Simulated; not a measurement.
Single-point calculation of C

System: C (Pnc2, 8 atoms in the cell).
Method: DFT LDA, scalar-relativistic, plane waves, PAW, PAW set soft_1, no spin polarisation.

The structure derives from an entry of the Crystallography Open Database. Figures and captions count atoms from 1; the log counts them from 0 in places.

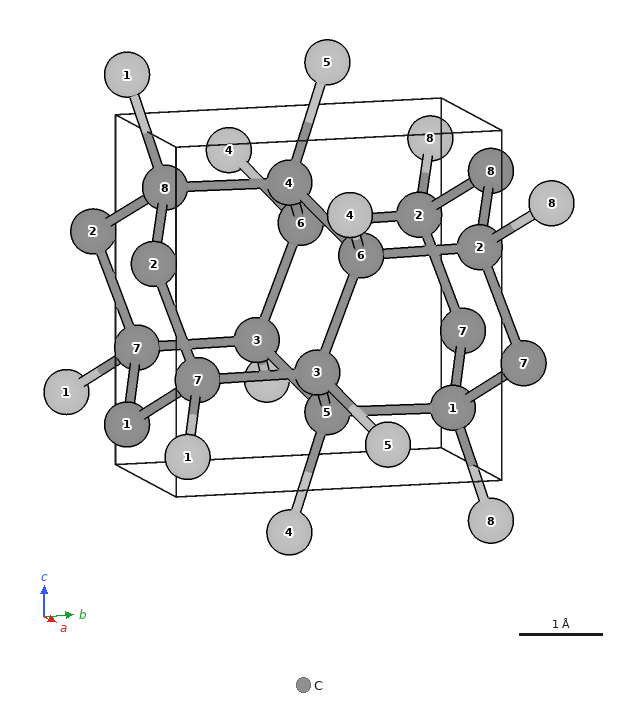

Fig. 1: The input geometry (ball-and-stick view of the cell of the calculation, seen slightly off an axis; neighbours outside the cell are drawn fainter; atoms are numbered from 1 in the order of the input). An atom can appear more than once, as a periodic image. Near neighbours in the periodic cell (some may lie outside the picture): C has 4 C at 1.51 to 1.55 Å.

## Input
```yaml
crystal:
  lattice:
    - [-2.4831064207, 0.0, 0.0]
    - [0.0, 0.0, -4.1359115893]
    - [0.0, -4.3008664813, 0.0]
  atoms:
    - { symbol: C, position: [0.5289959381, 0.9371743693, 0.1666666667] }
    - { symbol: C, position: [-0.0289959381, 0.9371743693, 0.6666666667] }
    - { symbol: C, position: [0.9806693746, 0.4371743693, 0.3333333333] }
    - { symbol: C, position: [0.5193306254, 0.4371743693, 0.8333333333] }
    - { symbol: C, position: [0.4710040619, 0.5628256307, 0.1666666667] }
    - { symbol: C, position: [0.0289959381, 0.5628256307, 0.6666666667] }
    - { symbol: C, position: [1.0193306254, 0.0628256307, 0.3333333333] }
    - { symbol: C, position: [0.4806693746, 0.0628256307, 0.8333333333] }
basis:
  ecutwfc: 520.0
kpoints:
  mp_grid: { grid: [10, 6, 6] }
hamiltonian:
  xc: lda
  pseudopotentials: { kind: paw, paw: { folder: soft_1 } }
scf:
  occupations: { method: gaussian, width: 0.05 }
output:
  forces: true
  stress: true
  eigenvalues: true
  write_density: true
  write_potential: true
  elf: true
  volumetric_format: npy
```

Machine: 2 threads of Arm Neoverse V1, 24 GiB of memory available, shared host.

Launch command:
```bash
dft run input.yaml --threads 2 --pin off --max-ram 4096MiB --backend cpu --events-out ev --progress --plain --runs-dir out
```

## What the program printed
```
Warning: [file] the record states the generating functional pbe (its physics header spells it `PBE`), which answers neither for hamiltonian.xc's functional nor for the lda family's — results may be inconsistent (PPs are generated against a specific XC)
Engine: dft, aarch64-unknown-linux-gnu
Pseudopotentials: kind: paw
Pseudopotential: C, paw, valence charge 4, recommended cutoff 420 eV (normal), [file]
Functional definition: SPW92
  exchange = slater_x
  correlation = pw_c
Crystal: 8 atoms, lattice volume = 44.170 Å³
Basis set: ecut = 520 eV, 1169 PW (Γ)
Bands: 24, of which v1, the nominal top of the filled ones, is band 16 counted from 1 (15 counted from 0)
Symmetry: 4 space group operations
Space group: Pnc2 (ITA 30), of the structure as read, at distance tolerance 3.5e-5 Å
k-points: 96 of 360 (time reversal used)
Non-local potential: C, projectors of the file, l = 0: 2, l = 1: 2, l = 2: 1
PAW form: soft (Blöchl's): semilocal exchange-correlation on the pseudo side does not see the compensation charge
PAW frozen core: C, regenerated for the run's functional, and the local potential with it (the file was generated under x = pbe(κ = 0.804, μ = 0.2195149727645171), c = pbe(β = 0.06672455060314922))
PAW one-centre angular grid: C, 110 points (default); XC on 64 Gauss nodes
Initial density: superposition of atomic densities (chi_scale 0.1, normalization cell)
Initial wavefunctions: pseudopotential atomic-orbital guess
Functional: x = slater, c = lda
SCF iter   1: F=—  HF=-1946.230179 eV  |F-HF|=—  |Δ(HF+E_count)|=         —  Δρ=1.45e-1  dr2=6.63e0  ethr=3.10e-3  ⟨swp⟩=5.8  Hψ=10809  notcnv=0  defer=1
preconditioner: auto → none  [insulator: Δε(μ)=4.360 eV  Ē_g=17.232 eV  σ=0.050 eV  W_gap=1.00  n_scr=10 (ndim 8)  ℏωp=31.6 eV  f_vac=0.000  D(μ)=0.00/eV (n_scr^D=0)  ε∞_Penn≈4.4]
SCF iter   2: F=—  HF=-1943.667287 eV  |F-HF|=—  |Δ(HF+E_count)|=    2.56e0  Δρ=5.48e-2  dr2=8.26e-1  ethr=3.10e-3  ⟨swp⟩=3.0  Hψ=5503  notcnv=0  defer=295
SCF iter   3: F=—  HF=-1943.364498 eV  |F-HF|=—  |Δ(HF+E_count)|=   3.03e-1  Δρ=5.86e-3  dr2=4.75e-3  ethr=2.58e-3  ⟨swp⟩=2.2  Hψ=3899  notcnv=0  defer=295
SCF iter   4: F=—  HF=-1943.365349 eV  |F-HF|=—  |Δ(HF+E_count)|=   8.50e-4  Δρ=1.59e-3  dr2=1.92e-3  ethr=1.48e-5  ⟨swp⟩=2.1  Hψ=3756  notcnv=0  defer=295
SCF iter   5: F=—  HF=-1943.364804 eV  |F-HF|=—  |Δ(HF+E_count)|=   5.44e-4  Δρ=1.88e-4  dr2=5.09e-6  ethr=6.01e-6  ⟨swp⟩=2.0  Hψ=3085  notcnv=0  defer=295
SCF iter   6: F=—  HF=-1943.364811 eV  |F-HF|=—  |Δ(HF+E_count)|=   6.26e-6  Δρ=5.90e-5  dr2=4.01e-7  ethr=1.59e-8  ⟨swp⟩=2.1  Hψ=3783  notcnv=0  defer=295
SCF iter   7: F=-1943.364811 eV  HF=-1943.364811 eV  |F-HF|=1.23e-8  |Δ(HF+E_count)|=   2.30e-7  Δρ=4.14e-6  dr2=1.46e-8  ethr=3.13e-10  ⟨swp⟩=15.7  Hψ=16973  notcnv=0
SCF 1 converged in 7 iterations: F = -1943.364811 eV  dr2 = 1.46e-8
  greatest PAW one-centre occupation: 0.644 electrons in one spin orbital (limit 2), on the C atom at site 5 (counted from 0), in its partial waves of l = 0
```

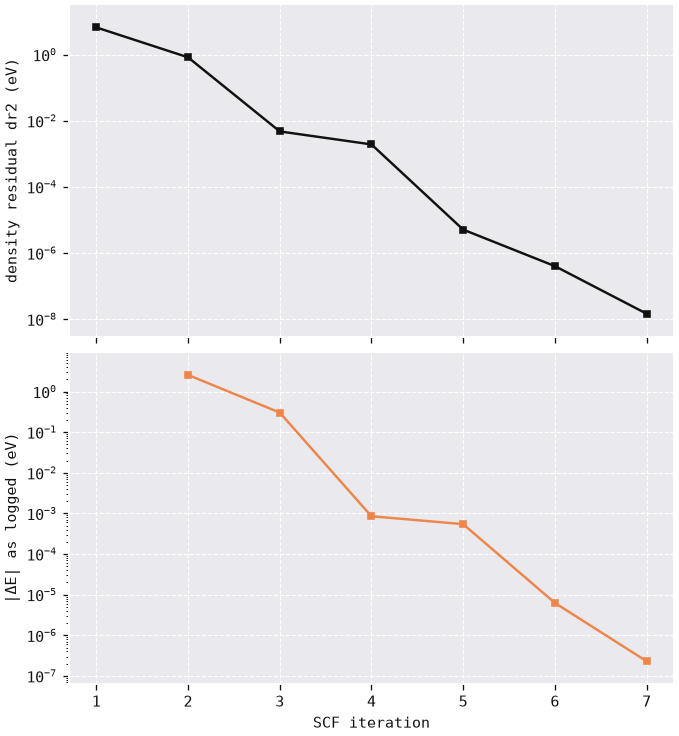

Fig. 2: Convergence of the self-consistent field: density residual dr2 and size of the energy change against the SCF iteration. The residual falls at every step.

```
SCF converged after 7 iterations
Free energy (F): -1943.364811 eV
Harris-Foulkes:  -1943.364811 eV  (|F-HF|=1.23e-8)
Internal energy: -1943.364811 eV  (E = F + TS)
E sigma→0 (E₀):  -1943.364811 eV
Fermi energy:    15.422752 eV
--- Per-component energies (eV) ---
  E_band       = 144.946190
  E_kinetic    = 724.878266
  E_local      = -441.030338  (includes V_loc(G=0)·N_el)
  E_nonlocal   = 192.659555
  E_hartree    = 104.279740
  E_xc         = -380.516314
  E_vxc        = -471.285470  (∫ρ·V_xc dr)
  E_paw        = -740.451387  (= ΣΔE_a)
  E_vpaw       = -68.835352  (= ΣTr[D̂ρ^β])
  E_aug_tail   = 0.000006  (compensation charges beyond the density's cutoff)
  E_ewald      = -1403.687000
  E_core_change = 0.502660  (= ΣΔE_core)
  E_smearing   = -0.000000  (= −TS)
  E_closure    = -0.000000  (closes the sum)
  Σ components = -1943.364811   (vs F -1943.364811, Δ=0.00e0)
--- Forces (eV/Å), atoms counted from 1 ---
  atom   1  C      2.37986930     0.06525340     0.04866035
  atom   2  C     -2.37986930     0.06525340     0.04866035
  atom   3  C     -0.77528240    -0.06525617     0.04396248
  atom   4  C      0.77528240    -0.06525617     0.04396248
  atom   5  C     -2.37986930     0.06525340    -0.04866035
  atom   6  C      2.37986930     0.06525340    -0.04866035
  atom   7  C      0.77528240    -0.06525617    -0.04396248
  atom   8  C     -0.77528240    -0.06525617    -0.04396248
  max |Σ_I F_I| component: 1.11e-5 eV/Å
--- Stress (GPa, compression-positive) ---
       -1.079969       0.000000       0.000000
        0.000000       0.570321       0.000000
        0.000000       0.000000       0.207749
  P = ⅓ Tr σ = -0.1006 GPa (-1.006 kbar)
--- Band table (eV; the first three rows and the last of 96) ---
  k-point 0: bands = ["-8.1333", "-2.7041", "-2.3537", "-1.0264", "-0.0992", "2.6020", "3.7865", "4.4389", "7.3292", "7.7759", "10.5278", "10.7445", "10.9117", "13.4612", "13.5353", "13.9433", "18.7681", "18.8539", "18.8913", "19.1860", "21.5705", "22.0996", "22.3714", "22.4623"]
  k-point 1: bands = ["-7.9575", "-3.8926", "-2.1972", "0.0685", "0.4031", "1.4476", "3.8224", "5.1786", "7.4867", "8.5286", "9.8834", "10.3937", "10.8350", "13.2023", "13.2124", "13.2762", "18.7779", "19.0182", "19.2938", "19.4972", "21.8694", "22.0457", "22.1577", "22.9575"]
  k-point 2: bands = ["-7.4317", "-5.3653", "-1.7292", "0.1161", "0.5617", "2.0058", "3.3570", "7.1931", "7.8773", "7.9433", "9.6018", "9.9314", "11.1988", "11.5027", "12.5050", "12.6489", "18.8501", "19.0781", "20.1130", "20.2392", "21.6472", "21.8500", "22.7367", "24.0201"]
  k-point 95: bands = ["-1.1850", "-1.1850", "-1.1368", "-1.1368", "0.6056", "0.6056", "0.7242", "0.7242", "8.6832", "8.6832", "8.6956", "8.6956", "8.9997", "8.9997", "9.0681", "9.0681", "19.6305", "19.6305", "19.7117", "19.7117", "20.3269", "20.3269", "20.5984", "20.5984"]
```

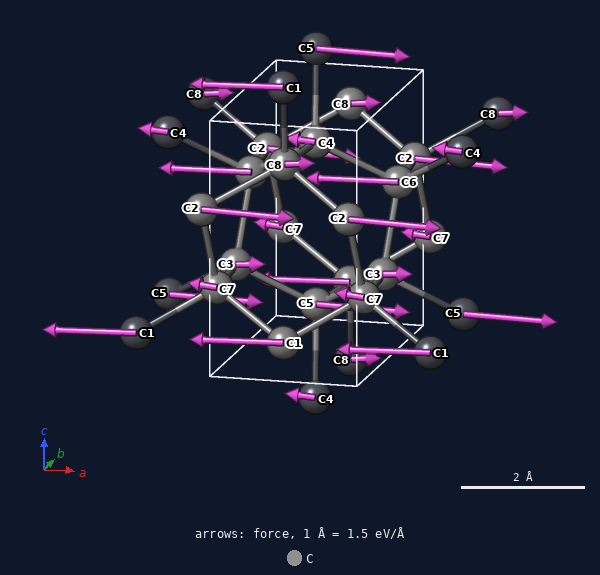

Fig. 3: Forces on the atoms as pink arrows (ball-and-stick view of the cell of the calculation, seen slightly off an axis; neighbours outside the cell are drawn fainter; atoms are numbered from 1 in the order of the input). The largest act on C1, C2, C5, C6 (2.38 eV/Å); C3, C4, C7, C8 (0.78 eV/Å). The geometry is not a stationary point of this energy.

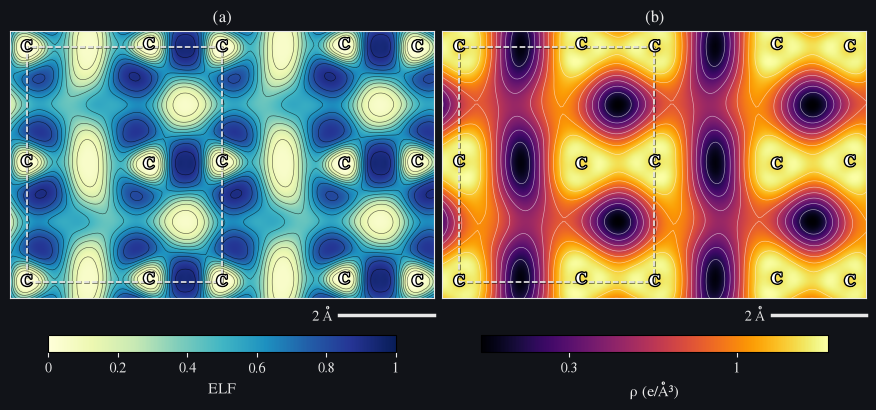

Fig. 4: (a) electron localisation function; (b) valence electron density on the (011) plane of the conventional cell. The section cuts through C sites. C–C (1.55 Å): the density is about 1.6 e/Å³ at the midpoint; the ELF peaks at about 0.95 between the atoms, as expected for localised, shared-pair bonding. Away from the nuclei the density in this plane falls to 0.16 e/Å³ at its lowest. In a PAW calculation such maps are meaningful between the atoms, not at the nuclei.

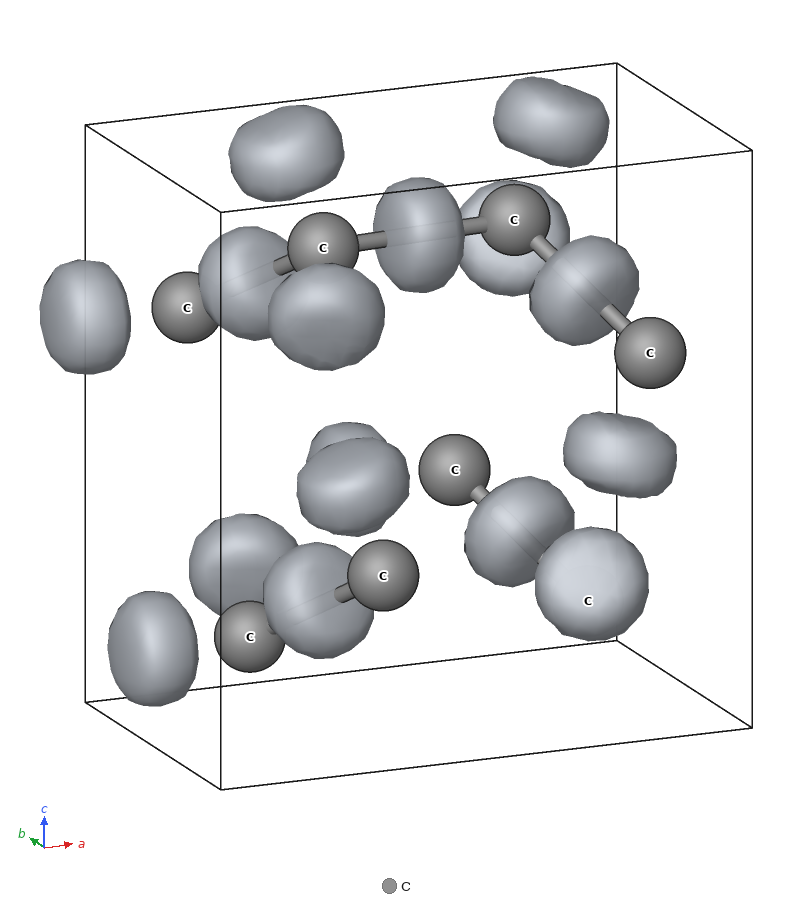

Fig. 5: Isosurface of the ELF at 0.8 (grey), seen slightly off an axis. Core shells and regions of very low density are left out. Sticks mark near contacts. The outline is the cell set on symmetry axes. Profiles from the grid: C–C (1.51 Å): the ELF peaks at about 0.95 between the atoms (a shared electron pair).

## Results in brief

```tsv
quantity	value
outcome	converged
space group (tolerance 0.01 Å)	Pnc2 (30)
electrons treated	32
free energy	−1943.3648 eV
Fermi energy	15.423 eV
gap on the k-point mesh	2.96 eV
pressure	−0.10 GPa
largest force (length of the vector)	2.381 eV/Å
wall time	10 s (CPU time 20 s)
peak memory	0.4 GiB
```

## Notes

Warnings of the run: the PAW datasets were made with another functional.
